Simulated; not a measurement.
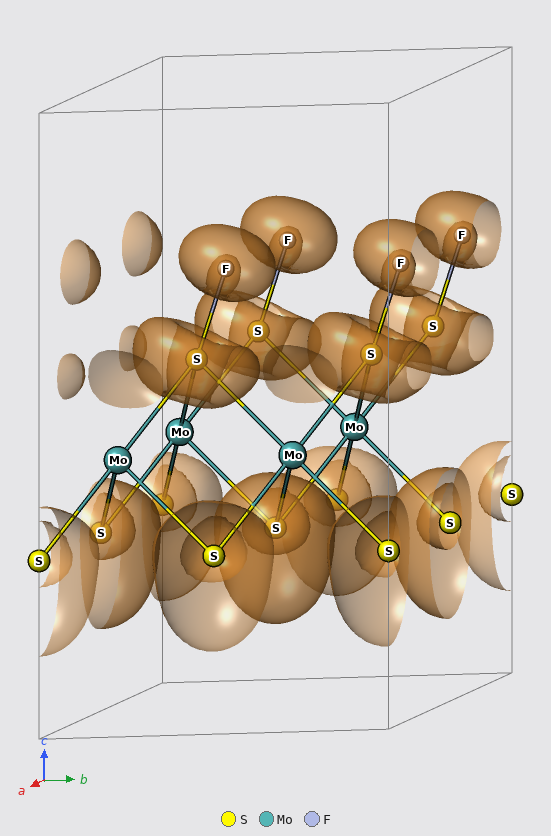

MoS2F (slab). Isosurface of the electron localisation function at 0.7 (orange), seen slightly off an axis. Only the valence region is drawn (cores and ρ < 0.01 e/Å³ removed). Sticks mark near contacts.

Not relaxed (largest force 1.1 eV/Å); PAW files of the earlier set (soft_1); the program warned that a starting moment wasn't kept; spin-polarised, but the moments vanished.

Computed with an electronic-structure code, DFT PBE+D3(BJ), scalar-relativistic, plane waves, PAW.

In a PAW calculation such maps are meaningful between the atoms, not at the nuclei.

> Where are the electrons localised?

At this value the surface marks out one region wrapped around F (its valence shell) and two regions wrapped around S (the valence shell of each), counted in one cell of 4 atoms. Counts are for one cell; the picture repeats the cell along the surface.

Values along the shortest contacts:
S–F (1.70 Å): the ELF peaks at about 0.70 between the atoms. Mo–S (2.42 Å): the ELF peaks at about 0.85 in the valence shell of S, 0.8 Å from its nucleus, and is about 0.35 at the midpoint.

> Metal or insulator at this level of theory?

It is metallic or semimetallic at this level of theory: no gap opens.

Run time: the PBE+D3(BJ) relaxation behind this (4 atoms in its input) needed 2.9 min of wall time on one thread of Arm Neoverse N1, with a peak memory of 0.54 GiB. The command was `dft run input.yaml --threads 1 --pin off --max-ram 3072MiB --backend cpu --events-out ev --progress --plain --runs-dir out`. The host was shared with other jobs. The program was a development build.
